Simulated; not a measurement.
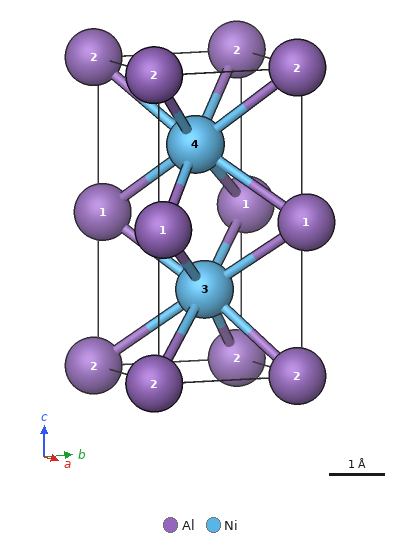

Figure 1. The input geometry (ball-and-stick view of the cell of the calculation, seen slightly off an axis; atoms are numbered from 1 in the order of the input). An atom can appear more than once, as a periodic image.

AlNi: geometry relaxation (part 1 of 2)

System: AlNi (P1, 4 atoms in the cell).
Method: DFT PBEsol, scalar-relativistic, plane waves, PAW, no spin polarisation.

The structure derives from an entry of the Crystallography Open Database. It belongs to a series of runs on one base structure; here: a zone-boundary wave of random shape, sigma 0.05 A; relaxed back. Figures and captions count atoms from 1; the log counts them from 0 in places.

## Input file
```yaml
crystal:
  lattice:
    - [2.8621655516, 0.0, 0.0]
    - [0.0, 2.8621655516, 0.0]
    - [0.0, 0.0, 5.7243311031]
  atoms:
    - { symbol: Al, position: [-0.0135311999, 0.0371977804, 0.4973535257] }
    - { symbol: Al, position: [0.0135311999, -0.0371977804, 0.0026464743] }
    - { symbol: Ni, position: [0.4752807721, 0.5420607468, 0.2624744151] }
    - { symbol: Ni, position: [0.5247192279, 0.4579392532, 0.7375255849] }
basis:
  ecutwfc: 420
kpoints:
  mp_grid: { grid: [12, 12, 6] }
hamiltonian:
  xc: pbesol
scf:
  occupations: { method: gaussian, width: 0.15 }
output:
  forces: true
  stress: true
  eigenvalues: true
relax:
  adjacent_minimum: "off"
  f_tol: 0.01
  max_steps: 80
```

Machine: 1 thread of Intel Xeon @ 2.50GHz (Skylake/Cascade Lake), 192 GiB of memory available, shared host.

Command:
```bash
dft run input.yaml --threads 1 --pin off --max-ram 2560MiB --backend cpu --events-out ev --progress --plain --runs-dir out
```

## What the program printed
```
Warning: output.stress: scf.convergence.dr2_threshold = 1e-7 eV (the SCF's general default) is looser than the 4e-10 eV advised for a printed stress (1e-10 eV for each atom of the cell: 4). What an SCF threshold leaves in a stress goes as its square root, and in the free energy as the threshold itself, and one threshold admits the most on a small cell: of the crystals measured, under no hybrid functional and no lock of the moments, on runs that ended without the residual-converged pass, on stresses that held no estimate of that error, the worst erred by over 100 MPa in a component at 1e-7 eV an atom and by under 5 at 1e-10. Every solve of this run answers to scf.convergence.dr2_threshold, and the tensor of one is reported: a single SCF on the reported geometry and on this run's grids (its basis.xc_grid and basis.ecutrho_ratio typed), with scf.convergence.dr2_threshold at 4e-10 eV or tighter, prints it and tightens no other solve. Else set scf.convergence.dr2_threshold to 4e-10 eV or tighter. The threshold is an SCF's pass mark: one that does not reach it within its budget of iterations ends unconverged, or closes short of it on a stop that the run arms, and scf.convergence.dr2_threshold's page says what that costs each kind of run
Engine: dft, x86_64-unknown-linux-gnu
Pseudopotentials: kind: paw
Pseudopotential: Al, paw, valence charge 3, recommended cutoff 420 eV (normal), Al.paw
Pseudopotential: Ni, paw, valence charge 18, recommended cutoff 420 eV (normal), Ni.paw
Functional definition: PBEsol
  exchange = pbesol_x
  correlation = pbesol_c
Crystal: 4 atoms, lattice volume = 46.894 Å³
Basis set: ecut = 420 eV, 927 PW (Γ), exchange–correlation on 40×40×80 points (8 copies of the dense FFT grid, shifted against one another)
Bands: 26, of which v1, the nominal top of the filled ones, is band 21 counted from 1 (20 counted from 0)
Symmetry: 1 space group operations
Space group: P1 (ITA 1), of the structure as read, at distance tolerance 3.6e-5 Å
k-points: 436 of 864 (time reversal used)
Non-local potential: Al, projectors of the file, l = 0: 2, l = 1: 2, l = 2: 1
Non-local potential: Ni, projectors of the file, l = 0: 3, l = 1: 2, l = 2: 3, l = 3: 1
PAW form: soft (Blöchl's): semilocal exchange-correlation on the pseudo side does not see the compensation charge
PAW frozen core: Al, regenerated for the run's functional, and the local potential with it (the file was generated under x = pbe(κ = 0.804, μ = 0.2195149727645171), c = pbe(β = 0.06672455060314922))
PAW frozen core: Ni, regenerated for the run's functional, and the local potential with it (the file was generated under x = pbe(κ = 0.804, μ = 0.2195149727645171), c = pbe(β = 0.06672455060314922))
PAW one-centre angular grid: Al, 110 points (default); XC on 64 Gauss nodes
PAW one-centre angular grid: Ni, 590 points (default); XC on 64 Gauss nodes
Initial density: superposition of atomic densities (neutral atoms: chi_scale 0, normalization atom), corrected by the library's trained network
Initial wavefunctions: pseudopotential atomic-orbital guess
Functional: x = pbesol(κ = 0.804, μ = 0.12345679012345678), c = pbesol(β = 0.046)
SCF iter   1: F=—  HF=-12661.470651 eV  |F-HF|=—  |Δ(HF+E_count)|=         —  Δρ=1.90e-2  dr2=9.78e-2  ethr=1.77e-3  ⟨swp⟩=5.3  Hψ=49430  notcnv=0
preconditioner: auto → Kerker (q_TF=auto, 2.679 Å⁻¹)  [metal: Δε(μ)=0.004 eV  Ē_g=7.238 eV  σ=0.150 eV  W_gap=0.02  n_scr=16 (ndim 8)  ℏωp=27.6 eV  f_vac=0.000  D(μ)=1.79/eV (n_scr^D=16)]
SCF iter   2: F=—  HF=-12661.457176 eV  |F-HF|=—  |Δ(HF+E_count)|=   1.35e-2  Δρ=3.68e-3  dr2=4.28e-3  ethr=2.33e-4  ⟨swp⟩=2.8  Hψ=21039  notcnv=0  defer=104
SCF iter   3: F=—  HF=-12661.456621 eV  |F-HF|=—  |Δ(HF+E_count)|=   5.55e-4  Δρ=1.11e-3  dr2=4.79e-4  ethr=1.02e-5  ⟨swp⟩=1.1  Hψ=11245  notcnv=0  defer=104
SCF iter   4: F=—  HF=-12661.456515 eV  |F-HF|=—  |Δ(HF+E_count)|=   1.06e-4  Δρ=1.70e-4  dr2=6.56e-6  ethr=1.14e-6  ⟨swp⟩=2.2  Hψ=17544  notcnv=0  defer=104
iter 5 did not close the SCF: its close was put off for the readings that it lacked (scf_convergence_deferred on its scf_iter line)
SCF iter   5: F=-12661.456520 eV  HF=-12661.456521 eV  |F-HF|=8.64e-7  |Δ(HF+E_count)|=   5.75e-6  Δρ=5.12e-5  dr2=1.07e-6  ethr=1.56e-8  ⟨swp⟩=2.0  Hψ=17001  notcnv=0  defer=104
SCF iter   6: F=-12661.456520 eV  HF=-12661.456521 eV  |F-HF|=2.25e-7  |Δ(HF+E_count)|=   2.41e-7  Δρ=2.40e-5  dr2=2.28e-7  ethr=2.54e-9  ⟨swp⟩=4.5  Hψ=44607  notcnv=0
SCF 1 converged in 6 iterations: F = -12661.456520 eV  dr2 = 2.28e-7
  greatest PAW one-centre occupation: 1.001 electrons in one spin orbital (limit 2), on the Ni atom at site 3 (counted from 0), in its partial waves of l = 1
relax step   1: F+E_penalty+E_count = -12661.45652037 eV  Δ(F+E_penalty+E_count) = +0.000e0 eV  max|allowed force component| = 9.891e-1 eV/Å  Δτ_max = 0.0000 Å  (6 SCF iters, dr2 threshold 2.50e-6 eV, accepted)
Initial density: handed on by an earlier stage of this run
Initial wavefunctions: those handed on with the density
iter 1 solved again at ethr=8.91e-5 eV; its pass at ethr=3.10e-3 eV (dr2=3.74e-2 eV) is discarded
SCF iter   1: F=—  HF=-12661.615007 eV  |F-HF|=—  |Δ(HF+E_count)|=         —  Δρ=5.81e-3  dr2=3.65e-2  ethr=8.91e-5  ⟨swp⟩=1.0  Hψ=47262  notcnv=0  defer=141
preconditioner: auto → Kerker (q_TF=auto, 2.679 Å⁻¹)  [metal: Δε(μ)=0.003 eV  Ē_g=7.271 eV  σ=0.150 eV  W_gap=0.01  n_scr=16 (ndim 8)  ℏωp=27.6 eV  f_vac=0.000  D(μ)=1.75/eV (n_scr^D=16)]
SCF iter   2: F=—  HF=-12661.609667 eV  |F-HF|=—  |Δ(HF+E_count)|=   5.34e-3  Δρ=3.46e-3  dr2=1.63e-2  ethr=8.69e-5  ⟨swp⟩=1.0  Hψ=11105  notcnv=0  defer=141
SCF iter   3: F=—  HF=-12661.605742 eV  |F-HF|=—  |Δ(HF+E_count)|=   3.93e-3  Δρ=6.56e-4  dr2=3.97e-4  ethr=3.87e-5  ⟨swp⟩=2.1  Hψ=15719  notcnv=0  defer=141
SCF iter   4: F=—  HF=-12661.605672 eV  |F-HF|=—  |Δ(HF+E_count)|=   7.03e-5  Δρ=4.41e-4  dr2=7.59e-5  ethr=9.46e-7  ⟨swp⟩=2.5  Hψ=17049  notcnv=0  defer=140
SCF iter   5: F=—  HF=-12661.605657 eV  |F-HF|=—  |Δ(HF+E_count)|=   1.50e-5  Δρ=1.09e-4  dr2=7.42e-6  ethr=1.81e-7  ⟨swp⟩=2.3  Hψ=17314  notcnv=0  defer=140
SCF iter   6: F=-12661.605655 eV  HF=-12661.605656 eV  |F-HF|=6.00e-7  |Δ(HF+E_count)|=   1.41e-6  Δρ=4.00e-5  dr2=6.22e-7  ethr=1.77e-8  ⟨swp⟩=6.6  Hψ=43708  notcnv=0
SCF 2 converged in 6 iterations: F = -12661.605655 eV  dr2 = 6.22e-7
relax step   2: F+E_penalty+E_count = -12661.60565492 eV  Δ(F+E_penalty+E_count) = -1.491e-1 eV  max|allowed force component| = 6.291e-1 eV/Å  Δτ_max = 0.0494 Å  (6 SCF iters, dr2 threshold 6.11e-5 eV, accepted)
iter 1 solved again at ethr=3.28e-4 eV; its pass at ethr=3.10e-3 eV (dr2=1.38e-1 eV) is discarded
SCF iter   1: F=—  HF=-12661.771496 eV  |F-HF|=—  |Δ(HF+E_count)|=         —  Δρ=1.25e-2  dr2=1.37e-1  ethr=3.28e-4  ⟨swp⟩=1.0  Hψ=52447  notcnv=0  defer=170
preconditioner: auto → Kerker (q_TF=auto, 2.679 Å⁻¹)  [metal: Δε(μ)=0.028 eV  Ē_g=7.274 eV  σ=0.150 eV  W_gap=0.11  n_scr=16 (ndim 8)  ℏωp=27.6 eV  f_vac=0.000  D(μ)=1.73/eV (n_scr^D=16)]
SCF iter   2: F=—  HF=-12661.748631 eV  |F-HF|=—  |Δ(HF+E_count)|=   2.29e-2  Δρ=7.27e-3  dr2=5.90e-2  ethr=3.26e-4  ⟨swp⟩=1.0  Hψ=11097  notcnv=0  defer=170
SCF iter   3: F=—  HF=-12661.732798 eV  |F-HF|=—  |Δ(HF+E_count)|=   1.58e-2  Δρ=1.64e-3  dr2=1.71e-3  ethr=1.41e-4  ⟨swp⟩=2.1  Hψ=17534  notcnv=0  defer=170
SCF iter   4: F=—  HF=-12661.732467 eV  |F-HF|=—  |Δ(HF+E_count)|=   3.31e-4  Δρ=8.95e-4  dr2=3.83e-4  ethr=4.06e-6  ⟨swp⟩=2.1  Hψ=15880  notcnv=0  defer=204
SCF iter   5: F=—  HF=-12661.732375 eV  |F-HF|=—  |Δ(HF+E_count)|=   9.17e-5  Δρ=1.74e-4  dr2=2.60e-5  ethr=9.12e-7  ⟨swp⟩=2.5  Hψ=16671  notcnv=0  defer=208
SCF iter   6: F=-12661.732367 eV  HF=-12661.732369 eV  |F-HF|=2.00e-6  |Δ(HF+E_count)|=   5.79e-6  Δρ=6.95e-5  dr2=2.14e-6  ethr=5.89e-8  ⟨swp⟩=7.2  Hψ=50576  notcnv=0
SCF 3 converged in 6 iterations: F = -12661.732367 eV  dr2 = 2.14e-6
  greatest PAW one-centre occupation: 1.001 electrons in one spin orbital (limit 2), on the Ni atom at site 2 (counted from 0), in its partial waves of l = 1
relax step   3: F+E_penalty+E_count = -12661.73236727 eV  Δ(F+E_penalty+E_count) = -1.267e-1 eV  max|allowed force component| = 1.317e-2 eV/Å  Δτ_max = 0.1079 Å  (6 SCF iters, dr2 threshold 2.47e-5 eV, accepted)
iter 1 solved again at ethr=5.16e-9 eV; its pass at ethr=3.10e-3 eV (dr2=2.17e-6 eV) is discarded
SCF iter   1: F=—  HF=-12661.732375 eV  |F-HF|=—  |Δ(HF+E_count)|=         —  Δρ=7.04e-5  dr2=2.17e-6  ethr=5.16e-9  ⟨swp⟩=1.0  Hψ=33155  notcnv=0
preconditioner: auto → Kerker (q_TF=auto, 2.679 Å⁻¹)  [metal: Δε(μ)=0.039 eV  Ē_g=7.261 eV  σ=0.150 eV  W_gap=0.14  n_scr=16 (ndim 8)  ℏωp=27.6 eV  f_vac=0.000  D(μ)=1.75/eV (n_scr^D=16)]
SCF iter   2: F=—  HF=-12661.732369 eV  |F-HF|=—  |Δ(HF+E_count)|=   5.68e-6  Δρ=3.10e-5  dr2=7.41e-7  ethr=5.16e-9  ⟨swp⟩=1.2  Hψ=12038  notcnv=0
SCF iter   3: F=—  HF=-12661.732369 eV  |F-HF|=—  |Δ(HF+E_count)|=   2.30e-7  Δρ=1.60e-5  dr2=1.75e-7  ethr=1.76e-9  ⟨swp⟩=1.5  Hψ=12238  notcnv=0
iter 4 did not close the SCF: its close was put off for the readings that it lacked (scf_convergence_deferred on its scf_iter line)
SCF iter   4: F=-12661.732369 eV  HF=-12661.732369 eV  |F-HF|=7.59e-9  |Δ(HF+E_count)|=   5.11e-8  Δρ=4.12e-6  dr2=7.67e-9  ethr=4.17e-10  ⟨swp⟩=2.4  Hψ=16421  notcnv=0
iter 5 did not close the SCF: its close was put off for the readings that it lacked (scf_convergence_deferred on its scf_iter line)
SCF iter   5: F=-12661.732369 eV  HF=-12661.732369 eV  |F-HF|=7.49e-10  |Δ(HF+E_count)|=   2.14e-9  Δρ=1.05e-6  dr2=6.65e-10  ethr=1.83e-11  ⟨swp⟩=2.1  Hψ=16590  notcnv=0
SCF iter   6: F=-12661.732369 eV  HF=-12661.732369 eV  |F-HF|=2.09e-10  |Δ(HF+E_count)|=  1.00e-10  Δρ=7.91e-7  dr2=2.35e-10  ethr=1.58e-12  ⟨swp⟩=2.1  Hψ=35272  notcnv=0
SCF 4 converged in 6 iterations: F = -12661.732369 eV  dr2 = 2.35e-10
relax step   4: F+E_penalty+E_count = -12661.73236857 eV  Δ(F+E_penalty+E_count) = -1.300e-6 eV  max|allowed force component| = 1.311e-2 eV/Å  Δτ_max = 0.0000 Å  (6 SCF iters, accepted)
SCF iter   1: F=—  HF=-12661.732438 eV  |F-HF|=—  |Δ(HF+E_count)|=         —  Δρ=2.19e-4  dr2=3.57e-5  ethr=1.18e-6  ⟨swp⟩=2.0  Hψ=24538  notcnv=0  defer=31
preconditioner: auto → Kerker (q_TF=auto, 2.679 Å⁻¹)  [metal: Δε(μ)=0.039 eV  Ē_g=7.261 eV  σ=0.150 eV  W_gap=0.15  n_scr=16 (ndim 8)  ℏωp=27.6 eV  f_vac=0.000  D(μ)=1.75/eV (n_scr^D=16)]
SCF iter   2: F=—  HF=-12661.732423 eV  |F-HF|=—  |Δ(HF+E_count)|=   1.50e-5  Δρ=1.34e-4  dr2=1.50e-5  ethr=8.50e-8  ⟨swp⟩=1.0  Hψ=14824  notcnv=0  defer=31
SCF iter   3: F=—  HF=-12661.732418 eV  |F-HF|=—  |Δ(HF+E_count)|=   4.81e-6  Δρ=3.04e-5  dr2=3.08e-7  ethr=3.56e-8  ⟨swp⟩=2.1  Hψ=16474  notcnv=0  defer=31
iter 4 did not close the SCF: its close was put off for the readings that it lacked (scf_convergence_deferred on its scf_iter line)
SCF iter   4: F=-12661.732418 eV  HF=-12661.732418 eV  |F-HF|=3.36e-8  |Δ(HF+E_count)|=   8.49e-8  Δρ=6.78e-6  dr2=3.93e-8  ethr=7.33e-10  ⟨swp⟩=2.6  Hψ=19283  notcnv=0  defer=31
iter 5 did not close the SCF: its close was put off for the readings that it lacked (scf_convergence_deferred on its scf_iter line)
SCF iter   5: F=-12661.732418 eV  HF=-12661.732418 eV  |F-HF|=5.74e-9  |Δ(HF+E_count)|=   9.72e-9  Δρ=3.47e-6  dr2=6.41e-9  ethr=9.36e-11  ⟨swp⟩=2.4  Hψ=16371  notcnv=0  defer=31
SCF iter   6: F=-12661.732418 eV  HF=-12661.732418 eV  |F-HF|=1.69e-9  |Δ(HF+E_count)|=   1.15e-9  Δρ=1.96e-6  dr2=1.54e-9  ethr=1.53e-11  ⟨swp⟩=3.7  Hψ=37857  notcnv=0
SCF 5 converged in 6 iterations: F = -12661.732418 eV  dr2 = 1.54e-9
relax step   5: F+E_penalty+E_count = -12661.73241763 eV  Δ(F+E_penalty+E_count) = -4.906e-5 eV  max|allowed force component| = 2.144e-4 eV/Å  Δτ_max = 0.0023 Å  (6 SCF iters, accepted)
```

The PBEsol relaxation behind this (4 atoms in its input) took 4.3 min on one thread of Intel Xeon Platinum 8259CL (Skylake/Cascade Lake). The machine was shared with other jobs. The program was a development build.
